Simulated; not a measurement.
# A series of single points on Cu

System: Cu (2 atoms in the cell).
Method: Kohn-Sham DFT of a periodic cell, PBEsol, all-electron LAPW, scalar-relativistic, no spin polarisation.

The 5 runs differ only in the geometry, by a strain of the cell at fixed fractional positions. Against run 3, the strain is εzz = η. The structure derives from a Materials Project entry.

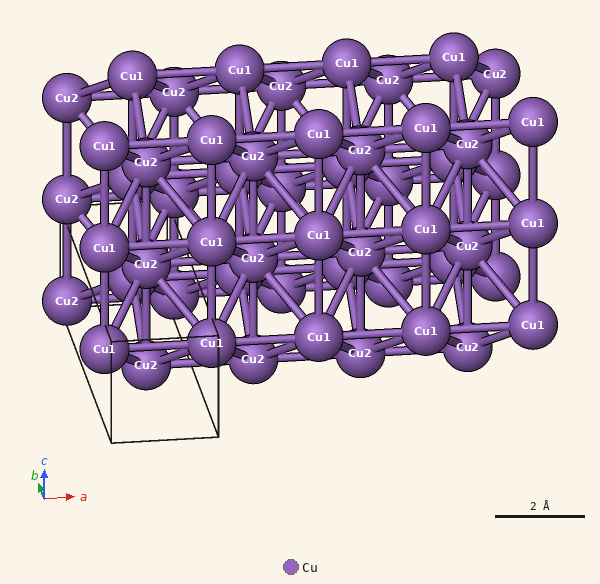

Figure 1. The structure of run 3 (ball-and-stick view of the cell 2 times as large as that of the calculation, set on its symmetry axes, repeated 4 × 1 × 3, seen at an oblique angle; atoms are numbered from 1 in the order of the input).

**Input of run 3**
```yaml
crystal:
  lattice:
    - [1.21846369, -3.9763780104, 0.0]
    - [1.21846369, 3.9763780104, 0.0]
    - [0.0, 0.0, 2.4754955235]
  atoms:
    - { symbol: Cu, position: [0.86613335, 0.13386665, 0.75] }
    - { symbol: Cu, position: [0.13386665, 0.86613335, 0.25] }
kpoints:
  mp_grid: { grid: [11, 11, 11] }
scf:
  occupations: { method: fermi_dirac, width: 0.05 }
hamiltonian:
  xc: pbesol
  pseudopotentials: { kind: all_electron, lapw: { basis_error: 0.001 } }
output:
  forces: true
  stress: true
  eigenvalues: true
```

Command:
```bash
dft run input.yaml --threads 1 --pin off --max-ram 3072MiB --backend cpu --events-out ev --progress --plain --runs-dir out
```

Run 2 differs from it as follows:
```diff
-    - [0.0, 0.0, 2.4754955235]
+    - [0.0, 0.0, 2.425985613]
```

**Results, with one run withheld**

```csv
run,strain parameter η (%),"free energy per atom, from the lowest run given (meV)",pressure (GPa)
1,−4.0000,16.91,5.66
2,−2.0000,?,?
3,0.0000,0.00,−1.53
4,2.0000,5.82,−4.28
5,4.0000,18.64,−6.59
```

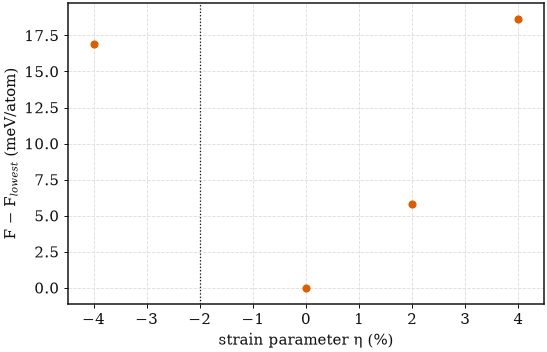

Figure 2. Free energy per atom of the runs given; the dotted line marks run 2.

Fit the runs given and predict run 2.

A quadratic polynomial in the coordinate, fitted to the 4 runs given, misses them by at most 0.55 meV per atom. With x = η − 0.5000, it reads F = 0.80947 + 1.3401 x + 1.0895 x² (meV per atom). At run 2 it gives 4.27 meV per atom, and the run itself gives 3.01. The fit has its minimum at η = −0.1150 %. So low a polynomial doesn't follow these energies more closely.

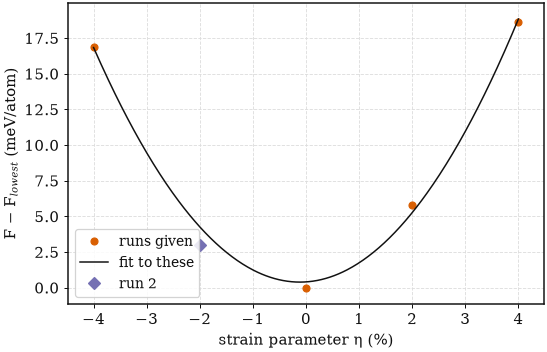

Figure 3. The fit and the withheld run.

**Output, shortened to warnings, some set-up lines, iterations and results (run 2)**
```
Basis set: ecut = 332.9534936715284 eV, 323 PW (Γ), FFT grids on a1+a2, a2, a3, exchange–correlation at level 2
Symmetry: 8 space group operations
k-points: 216 of 1331
Initial density: superposition of atomic densities (chi_scale 0.1, normalization cell)
[...]
SCF iter   1: F=—  HF=-89997.372202 eV  |F-HF|=—  |Δ(HF+E_count)|=         —  Δρ=5.78e-2  dr2=4.44e-1  ethr=1.17e-3  ⟨swp⟩=2.0  Hψ=34582  notcnv=0
SCF iter   2: F=—  HF=-89998.784209 eV  |F-HF|=—  |Δ(HF+E_count)|=    1.41e0  Δρ=2.75e-2  dr2=1.04e-1  ethr=1.17e-3  ⟨swp⟩=3.0  Hψ=17966  notcnv=0
SCF iter   3: F=—  HF=-89995.625679 eV  |F-HF|=—  |Δ(HF+E_count)|=    3.16e0  Δρ=3.92e-3  dr2=4.73e-3  ethr=1.24e-5  ⟨swp⟩=2.0  Hψ=27543  notcnv=0
SCF iter   4: F=—  HF=-89995.486233 eV  |F-HF|=—  |Δ(HF+E_count)|=   1.39e-1  Δρ=5.92e-3  dr2=4.98e-3  ethr=1.24e-5  ⟨swp⟩=3.0  Hψ=17317  notcnv=0
SCF iter   5: F=—  HF=-89995.474113 eV  |F-HF|=—  |Δ(HF+E_count)|=   1.21e-2  Δρ=1.04e-3  dr2=5.10e-4  ethr=1.24e-5  ⟨swp⟩=2.0  Hψ=14102  notcnv=0
SCF iter   6: F=—  HF=-89995.473877 eV  |F-HF|=—  |Δ(HF+E_count)|=   2.36e-4  Δρ=1.64e-4  dr2=4.01e-6  ethr=1.34e-6  ⟨swp⟩=2.0  Hψ=14097  notcnv=0
SCF iter   7: F=—  HF=-89995.473879 eV  |F-HF|=—  |Δ(HF+E_count)|=   1.93e-6  Δρ=4.55e-5  dr2=4.17e-7  ethr=1.06e-8  ⟨swp⟩=2.9  Hψ=14622  notcnv=0
SCF iter   8: F=—  HF=-89995.473877 eV  |F-HF|=—  |Δ(HF+E_count)|=   1.84e-6  Δρ=1.09e-5  dr2=2.48e-8  ethr=1.10e-9  ⟨swp⟩=2.2  Hψ=14132  notcnv=0
SCF iter   9: F=-89995.473877 eV  HF=-89995.473877 eV  |F-HF|=9.02e-10  |Δ(HF+E_count)|=   8.49e-8  Δρ=5.34e-7  dr2=5.24e-11  ethr=6.53e-11  ⟨swp⟩=2.4  Hψ=14204  notcnv=0
SCF 1 converged in 9 iterations: F = -89995.473877 eV  dr2 = 5.24e-11
SCF converged after 9 iterations
Free energy (F): -89995.473877 eV
Harris-Foulkes:  -89995.473877 eV  (|F-HF|=9.02e-10)
Internal energy: -89995.469507 eV  (E = F + TS)
E sigma→0 (E₀):  -89995.471692 eV
Entropy (-TS):   -0.004370 eV (-2.185 meV/atom)
Fermi energy:    16.532135 eV
--- Per-component energies (eV) ---
  E_band       = -727.259086
  E_kinetic    = 91533.189813
  E_xc         = -3607.109719
  E_electrostatic = -177921.549602  (all electrons and nuclei)
  E_smearing   = -0.004370  (= −TS)
  E_closure    = 0.000000  (closes the sum)
  E_atoms      = -89987.119702  (free atoms, spherical and without spin; not in F)
  Σ components = -89995.473877   (vs F -89995.473877, Δ=0.00e0)
  Basis errors (estimates in eV, not in F): energy 2.7e-4 per atom: plane waves 2.4e-4 (1.3e-4 summed), levels above the bands 2.1e-85, relativity 1.0e-8, radial functions 2.8e-5, core shells 1.3e-10; eigenvalues (radial functions only) 3.9e-7; not estimated: angular momenta, meshes, grids; target …
--- Forces (eV/Å), atoms counted from 1 ---
  atom   1  Cu     0.00000000    -0.01335644    -0.00000000
  atom   2  Cu    -0.00000000     0.01335644     0.00000000
  max |Σ_I F_I| component: 2.78e-17 eV/Å
--- Stress (GPa, compression-positive) ---
       -0.466231      -0.000000       0.000000
       -0.000000       0.364423       0.000000
        0.000000       0.000000       5.407169
  P = ⅓ Tr σ = 1.7685 GPa (17.685 kbar)
```

Time and hardware: 5 timed runs behind this (PBEsol single point; inputs of 2 atoms) needed 78 to 90 s of wall time each (median 83 s), on one thread of Intel Xeon at 2.5 GHz (Skylake/Cascade Lake). The hosts were shared with other jobs. The program was a development build.
